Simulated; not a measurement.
# Ba2ZnBi2: one candidate structure, part 2 of 3

Where does Ba2ZnBi2 go from the start given, structure reported for this formula (Ibam, No. 72)?

DFT PBE, scalar-relativistic, plane waves, PAW.

## 3. Full relaxation

input.yaml reads:

```yaml
crystal:
  lattice:
    - [-3.64, 7.1625, 3.5445]
    - [3.64, -7.1625, 3.5445]
    - [3.64, 7.1625, -3.5445]
  atoms:
    - { symbol: Ba, position: [0.63587, 0.70673, 0.3426] }
    - { symbol: Ba, position: [0.36413, 0.29327, 0.6574] }
    - { symbol: Ba, position: [0.13587, 0.79327, 0.92914] }
    - { symbol: Ba, position: [0.86413, 0.20673, 0.07086] }
    - { symbol: Zn, position: [0.25, 0.75, 0.5] }
    - { symbol: Zn, position: [0.75, 0.25, 0.5] }
    - { symbol: Bi, position: [0.88627, 0.71129, 0.59756] }
    - { symbol: Bi, position: [0.11373, 0.28871, 0.40244] }
    - { symbol: Bi, position: [0.38627, 0.78871, 0.17498] }
    - { symbol: Bi, position: [0.61373, 0.21129, 0.82502] }
basis:
  ecutwfc: 420
kpoints:
  mp_grid: { grid: [8, 8, 8] }
hamiltonian:
  xc: pbe
scf:
  occupations: { method: gaussian, width: 0.01 }
output:
  forces: true
  stress: true
  eigenvalues: true
relax:
  adjacent_minimum: "off"
  f_tol: 0.01
  max_steps: 80
  cell: { stress_tol: 0.05 }
```

The run is started by

```sh
$ dft run input.yaml --threads 1 --pin off --max-ram 2560MiB --backend cpu --events-out ev --progress --plain --runs-dir out
```

What it wrote:

```text
Warning: RAYON_NUM_THREADS=1 ignored (pool sized by the plan → 1); use --threads N
Engine: dft, x86_64-unknown-linux-gnu
Pseudopotentials: kind: paw
Pseudopotential: Ba, paw, valence charge 10, recommended cutoff 420 eV (normal), Ba.paw
Pseudopotential: Zn, paw, valence charge 12, recommended cutoff 420 eV (normal), Zn.paw
Pseudopotential: Bi, paw, valence charge 15, recommended cutoff 420 eV (normal), Bi.paw
Functional definition: PBE
  parameter kappa = 0.804
  parameter beta = 0.06672455060314922
  exchange = pbe_x(kappa = kappa, mu = beta*pi^2/3)
  correlation = pbe_c(beta = beta)
Crystal: 10 atoms, lattice volume = 369.642 Å³
Basis set: ecut = 420 eV, 7229 PW (Γ), exchange–correlation on 120×120×120 points (8 copies of the dense FFT grid, shifted against one another)
Bands: 75, of which v1, the nominal top of the filled ones, is band 62 counted from 1 (61 counted from 0)
Symmetry: 8 space group operations
Space group: Ibam (ITA 72), of the structure as read, at distance tolerance 7.2e-5 Å
k-points: 95 of 512
Non-local potential: Ba, projectors of the file, l = 0: 3, l = 1: 2, l = 2: 2, l = 3: 2
Non-local potential: Zn, projectors of the file, l = 0: 2, l = 1: 2, l = 2: 3, l = 3: 1
Non-local potential: Bi, projectors of the file, l = 0: 2, l = 1: 2, l = 2: 2, l = 3: 2
PAW form: soft (Blöchl's): semilocal exchange-correlation on the pseudo side does not see the compensation charge
PAW one-centre angular grid: Ba, 194 points (default); XC on 64 Gauss nodes
PAW one-centre angular grid: Zn, 590 points (default); XC on 64 Gauss nodes
PAW one-centre angular grid: Bi, 590 points (default); XC on 64 Gauss nodes
Initial density: superposition of atomic densities (neutral atoms: chi_scale 0, normalization atom), corrected by the library's trained network
Initial wavefunctions: pseudopotential atomic-orbital guess
Functional: x = pbe(κ = 0.804, μ = 0.2195149727645171), c = pbe(β = 0.06672455060314922)
SCF iter   1: F=—  HF=-80030.098299 eV  |F-HF|=—  |Δ(HF+E_count)|=         —  Δρ=7.72e-4  dr2=1.61e-3  ethr=1.77e-3  ⟨swp⟩=9.5  Hψ=36502  notcnv=0  defer=89
preconditioner: auto → Resta (q_TF=auto, 2.274 Å⁻¹)  ε∞=3.8  [insulator: Δε(μ)=0.132 eV  Ē_g=10.035 eV  σ=0.010 eV  W_gap=1.00  n_scr=68 (ndim 8)  ℏωp=16.8 eV  f_vac=0.004  D(μ)=0.00/eV (n_scr^D=0)  ε∞_Penn≈3.8]
SCF iter   2: F=—  HF=-80030.095794 eV  |F-HF|=—  |Δ(HF+E_count)|=   2.51e-3  Δρ=4.49e-4  dr2=6.23e-4  ethr=1.30e-6  ⟨swp⟩=3.0  Hψ=16212  notcnv=0  defer=693
SCF iter   3: F=—  HF=-80030.096054 eV  |F-HF|=—  |Δ(HF+E_count)|=   2.61e-4  Δρ=2.17e-4  dr2=1.31e-4  ethr=5.03e-7  ⟨swp⟩=2.4  Hψ=11574  notcnv=0  defer=693
SCF iter   4: F=—  HF=-80030.096219 eV  |F-HF|=—  |Δ(HF+E_count)|=   1.64e-4  Δρ=9.94e-5  dr2=3.60e-5  ethr=1.05e-7  ⟨swp⟩=3.0  Hψ=12348  notcnv=0  defer=693
SCF iter   5: F=—  HF=-80030.096229 eV  |F-HF|=—  |Δ(HF+E_count)|=   1.07e-5  Δρ=5.05e-5  dr2=1.02e-5  ethr=2.90e-8  ⟨swp⟩=2.0  Hψ=8521  notcnv=0  defer=693
SCF iter   6: F=—  HF=-80030.096229 eV  |F-HF|=—  |Δ(HF+E_count)|=   9.83e-8  Δρ=8.35e-6  dr2=3.79e-7  ethr=8.21e-9  ⟨swp⟩=2.0  Hψ=11937  notcnv=0  defer=693
SCF iter   7: F=-80030.096230 eV  HF=-80030.096230 eV  |F-HF|=4.05e-8  |Δ(HF+E_count)|=   3.35e-7  Δρ=3.95e-6  dr2=7.38e-8  ethr=8.06e-11  ⟨swp⟩=12.5  Hψ=38397  notcnv=0
SCF 1 converged in 7 iterations: F = -80030.096230 eV  dr2 = 7.38e-8
relax step   1: F+E_penalty+E_count = -80030.09622979 eV  Δ(F+E_penalty+E_count) = +0.000e0 eV  max|allowed force component| = 4.507e-2 eV/Å  Δτ_max = 0.0000 Å  P = +1.302 GPa  Ω = 369.642 Å³  (7 SCF iters, dr2 threshold 1.00e-7 eV, accepted)
Crystal: 10 atoms, lattice volume = 386.446 Å³
Basis set: ecut = 420 eV, 7529 PW (Γ), exchange–correlation on 120×120×120 points (8 copies of the dense FFT grid, shifted against one another)
Initial density: handed on by an earlier stage of this run
Initial wavefunctions: those handed on with the density
iter 1 solved again at ethr=9.50e-5 eV; its pass at ethr=3.10e-3 eV (dr2=1.18e-1 eV) is discarded
SCF iter   1: F=—  HF=-80030.183028 eV  |F-HF|=—  |Δ(HF+E_count)|=         —  Δρ=2.37e-3  dr2=1.27e-1  ethr=9.50e-5  ⟨swp⟩=4.3  Hψ=34739  notcnv=0  defer=3
preconditioner: auto → Resta (q_TF=auto, 2.257 Å⁻¹)  ε∞=3.7  [insulator: Δε(μ)=0.224 eV  Ē_g=10.039 eV  σ=0.010 eV  W_gap=1.00  n_scr=68 (ndim 8)  ℏωp=16.5 eV  f_vac=0.018  D(μ)=0.00/eV (n_scr^D=0)  ε∞_Penn≈3.7]
SCF iter   2: F=—  HF=-80030.158253 eV  |F-HF|=—  |Δ(HF+E_count)|=   2.48e-2  Δρ=1.11e-3  dr2=7.50e-3  ethr=9.50e-5  ⟨swp⟩=4.0  Hψ=11137  notcnv=0  defer=27
SCF iter   3: F=—  HF=-80030.157230 eV  |F-HF|=—  |Δ(HF+E_count)|=   1.02e-3  Δρ=8.07e-4  dr2=2.00e-3  ethr=6.05e-6  ⟨swp⟩=4.2  Hψ=12427  notcnv=0  defer=27
SCF iter   4: F=—  HF=-80030.156655 eV  |F-HF|=—  |Δ(HF+E_count)|=   5.75e-4  Δρ=2.98e-4  dr2=4.10e-4  ethr=1.61e-6  ⟨swp⟩=2.0  Hψ=10906  notcnv=0  defer=609
SCF iter   5: F=—  HF=-80030.156867 eV  |F-HF|=—  |Δ(HF+E_count)|=   2.12e-4  Δρ=9.62e-5  dr2=5.89e-5  ethr=3.31e-7  ⟨swp⟩=2.9  Hψ=11983  notcnv=0  defer=609
SCF iter   6: F=—  HF=-80030.156912 eV  |F-HF|=—  |Δ(HF+E_count)|=   4.52e-5  Δρ=2.67e-5  dr2=6.96e-6  ethr=4.75e-8  ⟨swp⟩=2.0  Hψ=8561  notcnv=0  defer=609
SCF iter   7: F=-80030.156916 eV  HF=-80030.156916 eV  |F-HF|=1.40e-7  |Δ(HF+E_count)|=   3.54e-6  Δρ=9.44e-6  dr2=3.65e-7  ethr=8.06e-10  ⟨swp⟩=11.4  Hψ=44213  notcnv=0
SCF 2 converged in 7 iterations: F = -80030.156916 eV  dr2 = 3.65e-7
relax step   2: F+E_penalty+E_count = -80030.15691576 eV  Δ(F+E_penalty+E_count) = -6.069e-2 eV  max|allowed force component| = 3.802e-2 eV/Å  Δτ_max = 0.0388 Å  P = -0.020 GPa  Ω = 386.446 Å³  energy of the carried Pulay correction = -1.976e-3 eV  (7 SCF iters, dr2 threshold 1.00e-6 eV, accepted)
Crystal: 10 atoms, lattice volume = 385.609 Å³
Basis set: ecut = 420 eV, 7509 PW (Γ), exchange–correlation on 120×120×120 points (8 copies of the dense FFT grid, shifted against one another)
iter 1 solved again at ethr=2.50e-6 eV; its pass at ethr=3.10e-3 eV (dr2=3.10e-3 eV) is discarded
SCF iter   1: F=—  HF=-80030.159230 eV  |F-HF|=—  |Δ(HF+E_count)|=         —  Δρ=4.02e-4  dr2=3.71e-3  ethr=2.50e-6  ⟨swp⟩=6.4  Hψ=32048  notcnv=0  defer=5
preconditioner: auto → Resta (q_TF=auto, 2.258 Å⁻¹)  ε∞=3.7  [insulator: Δε(μ)=0.136 eV  Ē_g=9.969 eV  σ=0.010 eV  W_gap=1.00  n_scr=68 (ndim 8)  ℏωp=16.5 eV  f_vac=0.010  D(μ)=0.00/eV (n_scr^D=0)  ε∞_Penn≈3.7]
SCF iter   2: F=—  HF=-80030.158508 eV  |F-HF|=—  |Δ(HF+E_count)|=   7.22e-4  Δρ=1.79e-4  dr2=2.66e-4  ethr=2.50e-6  ⟨swp⟩=3.1  Hψ=10037  notcnv=0  defer=2
SCF iter   3: F=—  HF=-80030.158455 eV  |F-HF|=—  |Δ(HF+E_count)|=   5.34e-5  Δρ=6.81e-5  dr2=1.62e-5  ethr=2.14e-7  ⟨swp⟩=2.1  Hψ=9962  notcnv=0
SCF iter   4: F=—  HF=-80030.158470 eV  |F-HF|=—  |Δ(HF+E_count)|=   1.55e-5  Δρ=4.33e-5  dr2=5.48e-6  ethr=1.31e-8  ⟨swp⟩=2.0  Hψ=12740  notcnv=0
SCF iter   5: F=—  HF=-80030.158469 eV  |F-HF|=—  |Δ(HF+E_count)|=   1.21e-6  Δρ=1.07e-5  dr2=5.58e-7  ethr=4.42e-9  ⟨swp⟩=2.0  Hψ=9266  notcnv=0
SCF iter   6: F=-80030.158469 eV  HF=-80030.158469 eV  |F-HF|=2.51e-8  |Δ(HF+E_count)|=   3.21e-7  Δρ=3.02e-6  dr2=5.80e-8  ethr=7.29e-11  ⟨swp⟩=9.4  Hψ=40556  notcnv=0
SCF 3 converged in 6 iterations: F = -80030.158469 eV  dr2 = 5.80e-8
relax step   3: F+E_penalty+E_count = -80030.15846915 eV  Δ(F+E_penalty+E_count) = -1.553e-3 eV  max|allowed force component| = 6.746e-3 eV/Å  Δτ_max = 0.0100 Å  P = +0.001 GPa  Ω = 385.609 Å³  energy of the carried Pulay correction = -1.880e-3 eV  (6 SCF iters, dr2 threshold 9.04e-8 eV, accepted)
Initial wavefunctions: pseudopotential atomic-orbital guess (no wavefunctions were taken with the density)
iter 1 solved again at ethr=4.17e-7 eV; its pass at ethr=3.10e-3 eV (dr2=5.17e-4 eV) is discarded
SCF iter   1: F=—  HF=-80030.155723 eV  |F-HF|=—  |Δ(HF+E_count)|=         —  Δρ=2.40e-4  dr2=7.73e-6  ethr=4.17e-7  ⟨swp⟩=5.1  Hψ=59352  notcnv=0  defer=1
preconditioner: auto → Resta (q_TF=auto, 2.258 Å⁻¹)  ε∞=3.7  [insulator: Δε(μ)=0.146 eV  Ē_g=9.975 eV  σ=0.010 eV  W_gap=1.00  n_scr=68 (ndim 8)  ℏωp=16.5 eV  f_vac=0.010  D(μ)=0.00/eV (n_scr^D=0)  ε∞_Penn≈3.7]
SCF iter   2: F=—  HF=-80030.159081 eV  |F-HF|=—  |Δ(HF+E_count)|=   3.36e-3  Δρ=1.25e-4  dr2=3.70e-6  ethr=6.23e-9  ⟨swp⟩=2.2  Hψ=10965  notcnv=0
SCF iter   3: F=—  HF=-80030.160108 eV  |F-HF|=—  |Δ(HF+E_count)|=   1.03e-3  Δρ=4.50e-5  dr2=3.82e-7  ethr=2.99e-9  ⟨swp⟩=2.0  Hψ=9195  notcnv=0
SCF iter   4: F=—  HF=-80030.160268 eV  |F-HF|=—  |Δ(HF+E_count)|=   1.60e-4  Δρ=6.78e-6  dr2=6.91e-8  ethr=3.08e-10  ⟨swp⟩=2.0  Hψ=10359  notcnv=0
SCF iter   5: F=—  HF=-80030.160270 eV  |F-HF|=—  |Δ(HF+E_count)|=   2.17e-6  Δρ=1.60e-6  dr2=4.99e-9  ethr=5.58e-11  ⟨swp⟩=2.0  Hψ=9463  notcnv=0
SCF iter   6: F=—  HF=-80030.160270 eV  |F-HF|=—  |Δ(HF+E_count)|=   1.38e-7  Δρ=5.65e-7  dr2=1.45e-9  ethr=4.03e-12  ⟨swp⟩=2.0  Hψ=10000  notcnv=0
SCF iter   7: F=—  HF=-80030.160270 eV  |F-HF|=—  |Δ(HF+E_count)|=   1.53e-8  Δρ=1.20e-7  dr2=1.22e-10  ethr=1.17e-12  ⟨swp⟩=2.0  Hψ=8285  notcnv=0
SCF iter   8: F=-80030.160270 eV  HF=-80030.160270 eV  |F-HF|=1.46e-11  |Δ(HF+E_count)|=  1.31e-10  Δρ=4.72e-8  dr2=1.09e-11  ethr=1.00e-12  ⟨swp⟩=5.0  Hψ=26096  notcnv=0
SCF 4 converged in 8 iterations: F = -80030.160270 eV  dr2 = 1.09e-11
relax step   4: F+E_penalty+E_count = -80030.16027025 eV  Δ(F+E_penalty+E_count) = -1.801e-3 eV  max|allowed force component| = 6.706e-3 eV/Å  Δτ_max = 0.0000 Å  P = -0.001 GPa  Ω = 385.609 Å³  stress off target by 1.55e-2 GPa  SCF on the basis re-selected at this cell (its energy is not comparable with the rows above)  (8 SCF iters)
basis re-selected at this cell: Δ(F+E_penalty+E_count) = -1.801e-3 eV, ΔP = -0.002 GPa vs the last step (what re-selecting the basis moved, of the pressure what is left beyond the Pulay correction that the steps carried, after the strain that the cell walked since its last selection, with what the two solves' SCF thresholds leave and, on support functions, any second-order correction that the steps lacked; it is no measure of the basis error at this ecutwfc). This SCF's stress stands 1.55e-2 GPa from its target on what of the cell is left free (relax.cell.stress_tol is 5.00e-2 GPa) and its largest allowed force component is 6.71e-3 eV/Å (relax.f_tol is 1.00e-2 eV/Å): within both
SCF converged after 8 iterations
Free energy (F): -80030.160270 eV
Harris-Foulkes:  -80030.160270 eV  (|F-HF|=1.46e-11)
Internal energy: -80030.160270 eV  (E = F + TS)
E sigma→0 (E₀):  -80030.160270 eV
Fermi energy:    8.087015 eV
--- Per-component energies (eV) ---
  E_band       = -698.301860
  E_kinetic    = 2148.998107
  E_local      = -13452.609445  (includes V_loc(G=0)·N_el)
  E_nonlocal   = 3682.626250
  E_hartree    = 5111.253088
  E_xc         = -1549.383394
  E_vxc        = -1221.156026  (∫ρ·V_xc dr)
  E_paw        = -67211.454108  (= ΣΔE_a)
  E_vpaw       = -2078.664459  (= ΣTr[D̂ρ^β])
  E_aug_tail   = -0.002460  (compensation charges beyond the density's cutoff)
  E_ewald      = -8759.588308
  E_smearing   = -0.000000  (= −TS)
  E_closure    = 0.000000  (closes the sum)
  Σ components = -80030.160270   (vs F -80030.160270, Δ=0.00e0)
--- Forces (eV/Å), atoms counted from 1 ---
  atom   1  Ba    -0.00670630     0.00412929    -0.00000000
  atom   2  Ba     0.00670630    -0.00412929     0.00000000
  atom   3  Ba     0.00670630     0.00412929     0.00000000
  atom   4  Ba    -0.00670630    -0.00412929     0.00000000
  atom   5  Zn     0.00000000    -0.00000000     0.00000000
  atom   6  Zn    -0.00000000     0.00000000     0.00000000
  atom   7  Bi     0.00197390    -0.00591142     0.00000000
  atom   8  Bi    -0.00197390     0.00591142     0.00000000
  atom   9  Bi    -0.00197390    -0.00591142     0.00000000
  atom  10  Bi     0.00197390     0.00591142     0.00000000
  max |Σ_I F_I| component: 3.90e-18 eV/Å
--- Stress (GPa, compression-positive) ---
       -0.005611      -0.000000      -0.000000
       -0.000000      -0.011618       0.000000
       -0.000000       0.000000       0.015519
  P = ⅓ Tr σ = -0.0006 GPa (-0.006 kbar)
--- Band table (eV; the first three rows and the last of 95) ---
  k-point 0: bands = ["-20.2051", "-20.1948", "-20.1927", "-20.1919", "-13.8889", "-13.8844", "-13.8839", "-13.8835", "-13.8832", "-13.8819", "-13.8783", "-13.8773", "-13.8275", "-13.8263", "-13.8251", "-13.8249", "-13.7993", "-13.7974", "-13.7963", "-13.7961", "-13.7946", "-13.7941", "-13.7931", "-13.7925", "-5.5435", "-5.5258", "-5.5086", "-5.5073", "-5.4781", "-5.4698", "-5.4571", "-5.4494", "-5.4337", "-5.3893", "-5.3555", "-5.3513", "-2.5423", "-2.0915", "-1.9790", "-1.9431", "0.7364", "0.8010", "0.8309", "0.8329", "0.8400", "0.8511", "0.8600", "0.8799", "0.9061", "0.9083", "3.9174", "3.9475", "5.6300", "6.0867", "6.3755", "6.6092", "6.7015", "6.7295", "7.2909", "7.9656", "7.9887", "8.0144", "8.5268", "8.5806", "9.1198", "9.2077", "9.5023", "9.5657", "10.2521", "10.2745", "10.4254", "10.6684", "10.7536", "10.7955", "11.0587"]
  k-point 1: bands = ["-20.2046", "-20.1951", "-20.1926", "-20.1920", "-13.8889", "-13.8843", "-13.8838", "-13.8835", "-13.8833", "-13.8820", "-13.8783", "-13.8775", "-13.8277", "-13.8264", "-13.8257", "-13.8248", "-13.7992", "-13.7974", "-13.7963", "-13.7960", "-13.7946", "-13.7942", "-13.7931", "-13.7927", "-5.5500", "-5.5271", "-5.5189", "-5.5032", "-5.5022", "-5.4508", "-5.4486", "-5.4443", "-5.4316", "-5.3918", "-5.3644", "-5.3528", "-2.5038", "-2.0743", "-1.9715", "-1.9402", "0.7361", "0.8012", "0.8310", "0.8328", "0.8395", "0.8520", "0.8600", "0.8755", "0.9070", "0.9084", "3.8768", "3.9470", "5.5769", "6.1356", "6.3685", "6.5255", "6.6747", "6.7070", "7.1990", "7.5175", "7.9066", "7.9105", "8.6295", "8.9705", "9.1522", "9.2270", "9.4510", "9.7211", "10.1771", "10.3154", "10.5078", "10.6875", "10.9224", "10.9689", "11.1497"]
  k-point 2: bands = ["-20.2034", "-20.1959", "-20.1926", "-20.1922", "-13.8889", "-13.8841", "-13.8838", "-13.8835", "-13.8834", "-13.8822", "-13.8782", "-13.8778", "-13.8280", "-13.8270", "-13.8263", "-13.8250", "-13.7991", "-13.7973", "-13.7965", "-13.7959", "-13.7944", "-13.7943", "-13.7932", "-13.7931", "-5.5724", "-5.5328", "-5.5265", "-5.5122", "-5.4949", "-5.4521", "-5.4521", "-5.4319", "-5.4197", "-5.3989", "-5.3804", "-5.3504", "-2.4050", "-2.0312", "-1.9562", "-1.9374", "0.7356", "0.8017", "0.8313", "0.8327", "0.8385", "0.8522", "0.8601", "0.8663", "0.9084", "0.9094", "3.7896", "3.9459", "5.4456", "6.1758", "6.3521", "6.3646", "6.6166", "6.6537", "6.8973", "7.1432", "7.6728", "7.7766", "8.8939", "9.1661", "9.2545", "9.3389", "9.3654", "10.1491", "10.1627", "10.3641", "10.7704", "10.8729", "10.9385", "11.2106", "11.2697"]
  k-point 94: bands = ["-20.2012", "-20.1980", "-20.1927", "-20.1926", "-13.8896", "-13.8839", "-13.8837", "-13.8828", "-13.8826", "-13.8818", "-13.8791", "-13.8780", "-13.8278", "-13.8264", "-13.8250", "-13.8246", "-13.7994", "-13.7972", "-13.7966", "-13.7961", "-13.7943", "-13.7937", "-13.7933", "-13.7927", "-5.5836", "-5.5661", "-5.4779", "-5.4691", "-5.4668", "-5.4554", "-5.4347", "-5.4285", "-5.4237", "-5.4092", "-5.3866", "-5.3830", "-2.3060", "-2.1010", "-2.0673", "-2.0534", "0.7365", "0.8021", "0.8243", "0.8317", "0.8333", "0.8377", "0.8598", "0.8645", "0.8932", "0.9091", "3.8621", "3.9918", "5.9656", "6.3259", "6.3799", "6.5273", "6.6193", "6.8526", "6.8916", "7.6898", "7.7653", "7.7825", "8.1596", "8.4358", "8.8758", "9.1635", "9.7632", "9.9195", "10.3442", "10.4151", "10.9675", "10.9881", "11.1528", "11.1554", "11.3378"]
--- Relaxed structure (3 steps of the walk, 3 accepted, 1 SCFs on fresh bases) ---
  F+E_penalty+E_count = -80030.16027025 eV   max|allowed force component| = 6.706e-3 eV/Å   (the final SCF, on the basis selected at the relaxed cell)
  cell:  # Å, volume = 385.6087 Å³
    - [-3.691272336279323, 7.2651856399425885, 3.594711510617909]
    - [3.691272336279323, -7.2651856399425885, 3.594711510617909]
    - [3.691272336279323, 7.2651856399425885, -3.594711510617909]
  atoms:
    - { symbol: Ba, position: [0.6342130534251129, 0.7092143700570046, 0.3434274234821175] }
    - { symbol: Ba, position: [0.3657869465748873, 0.2907856299429954, 0.6565725765178827] }
    - { symbol: Ba, position: [0.13421305342511272, 0.7907856299429953, 0.924998683368108] }
    - { symbol: Ba, position: [0.8657869465748871, 0.20921437005700466, 0.07500131663189186] }
    - { symbol: Zn, position: [0.25000000000000006, 0.75, 0.5] }
    - { symbol: Zn, position: [0.7500000000000001, 0.25000000000000006, 0.5000000000000001] }
    - { symbol: Bi, position: [0.8863417981002588, 0.7096669001358715, 0.5960086982361305] }
    - { symbol: Bi, position: [0.11365820189974137, 0.29033309986412853, 0.4039913017638699] }
    - { symbol: Bi, position: [0.38634179810025865, 0.7903330998641285, 0.17667489796438712] }
    - { symbol: Bi, position: [0.6136582018997414, 0.20966690013587164, 0.823325102035613] }
```

Wall time 11 min (1 thread of Oxide Virtual Turin-like (Zen 5), shared host); peak memory 1.9 GiB.

Relaxation path:

```csv
step,E - E(step 1) (eV/cell),largest force component (eV/Å),pressure (GPa),volume (Å³)
1,0.0000,0.0451,1.30,369.64
2,-0.0607,0.0380,-0.02,386.45
3,-0.0622,0.0067,0.00,385.61
4,-0.0640,0.0067,0.00,385.61
```

Step 1 is the start. Step 4 repeats the geometry before it on a plane-wave basis chosen anew for that cell, so its energy need not be comparable with the rows above.

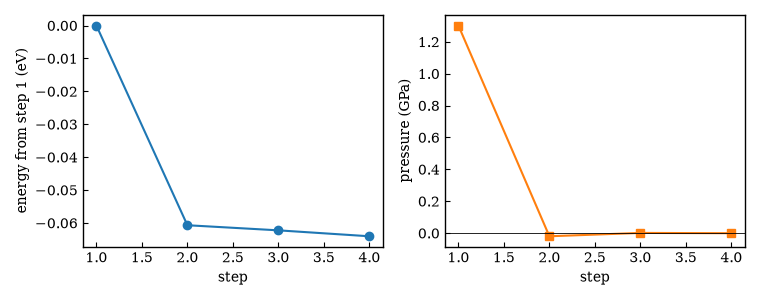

Energy and pressure along the relaxation.

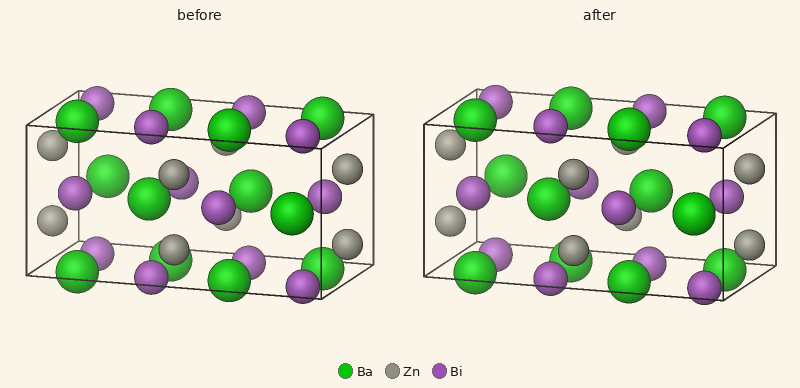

The structure before (left) and after (right) the relaxation, drawn at the same scale.

Lengths and angles in the start's conventional setting:

|  | before | after | change |
| --- | --- | --- | --- |
| a (Å) | 7.280 | 7.383 | +1.4 % |
| b (Å) | 14.325 | 14.530 | +1.4 % |
| c (Å) | 7.089 | 7.189 | +1.4 % |
| volume (Å³/atom) | 36.96 | 38.56 | +4.3 % |
| shortest distance (Å) | 2.857 | 2.890 | +1.2 % |
| space group (0.01 Å) | Ibam | Ibam | same |

Forces and stress were held to the start's 8 operations: a distortion of lower symmetry was not tested.

[end of part 2 of 3]
